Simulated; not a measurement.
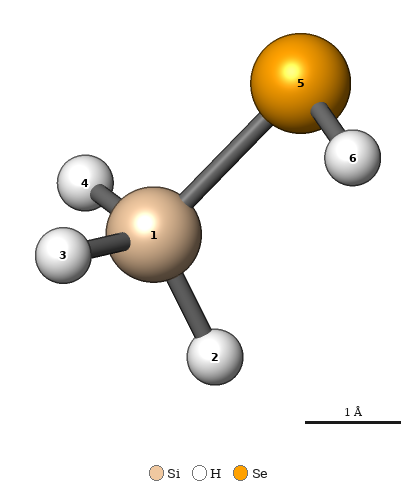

**Figure 1.** The structure as given in the input (ball-and-stick view, seen at a tilt; atoms are numbered from 1 in the order of the input). Bond lengths as drawn: H–Se 1.47 Å, H–Si 1.48 Å and Se–Si 2.28 Å.

**Single-point calculation of SiH4Se**

- system: SiH4Se
- method: RKS r2SCAN0-D4/def2-TZVPP

The geometry comes from this level: PBE0-D4/def2-TZVP.

Input file:
```yaml
crystal:
  periodic: [false, false, false]
  atoms:
    - {symbol: Si, position_ang: [-1.144908, -0.420678, -0.867773]}
    - {symbol: H, position_ang: [-1.341634, -1.461227, -1.907571]}
    - {symbol: H, position_ang: [-0.779570, -1.076850, 0.412425]}
    - {symbol: H, position_ang: [-2.389213, 0.367122, -0.695546]}
    - {symbol: Se, position_ang: [0.424403, 1.104143, -1.504585]}
    - {symbol: H, position_ang: [1.478499, 0.087836, -1.623527]}
basis:
  gaussian: {orbitals: def2-TZVPP}
hamiltonian: {xc: {name: r2SCAN0}, dispersion: d4}
```

Launch command:
```bash
dft run in.yaml --threads 4 --pin off --events-out ev --progress --plain --max-ram 9574MiB
```

What the program printed:
```
Functional definition: r2SCAN0
  name "r2SCAN0"
  cite "Bursch, Neugebauer, Ehlert & Grimme, J. Chem. Phys. 156, 134105 (2022) doi:10.1063/5.0086040"
  cite "Furness, Kaplan, Ning, Perdew & Sun, J. Phys. Chem. Lett. 11, 8208 (2020) doi:10.1021/acs.jpclett.0c02405"
  cite "Furness, Kaplan, Ning, Perdew & Sun, J. Phys. Chem. Lett. 11, 9248 (2020) doi:10.1021/acs.jpclett.0c03077"
  parent r2scan
  parameter a = 0.25
  parameter k0 = 0.174
  parameter k1 = 0.065
  parameter a1 = 4.9479
  exchange = (1 - a)*r2scan_x(k0 = k0, k1 = k1, a1 = a1) + a*exact_x
  correlation = r2scan_c
939 factors; their error is unknown
mean field evaluation 1: about -73291.1082 eV, gradient 9.7e0 eV
mean field evaluation 2: about -73291.3231 eV, gradient 4.5e0 eV
mean field evaluation 4: about -73291.3857 eV, gradient 2.2e-1 eV
mean field evaluation 8: about -73291.3851 eV, gradient 1.9e-2 eV
mean field evaluation 16: about -73291.8148 eV, gradient 1.8e-5 eV
mean field -73291.81483923 eV, -2693.4245163655 hartree, gradient 1.8e-5 eV, S^2 0.000000; 0 other end points of the search recorded, 0 dependent functions left out
reference -73291.81484785 eV, -2693.4245166822 hartree; 26, 26 occupied and 120, 120 virtual orbitals, 939 factors
Total energy: -73291.84214561 eV, -2693.4255198563 hartree
```

Summary:

| quantity | value |
| --- | --- |
| outcome | converged |
| total energy | −73291.8421 eV |
| mean-field energy | −73291.8148 eV |
| dispersion energy | −0.0273 eV |
| SCF solution under orbital rotations | stable |
| hardware | 4 threads of Oxide Virtual Turin-like, 27 GiB of memory available, shared host |
| wall time | 2.7 s (CPU time 7.9 s) |
| peak memory | 0.46 GiB |
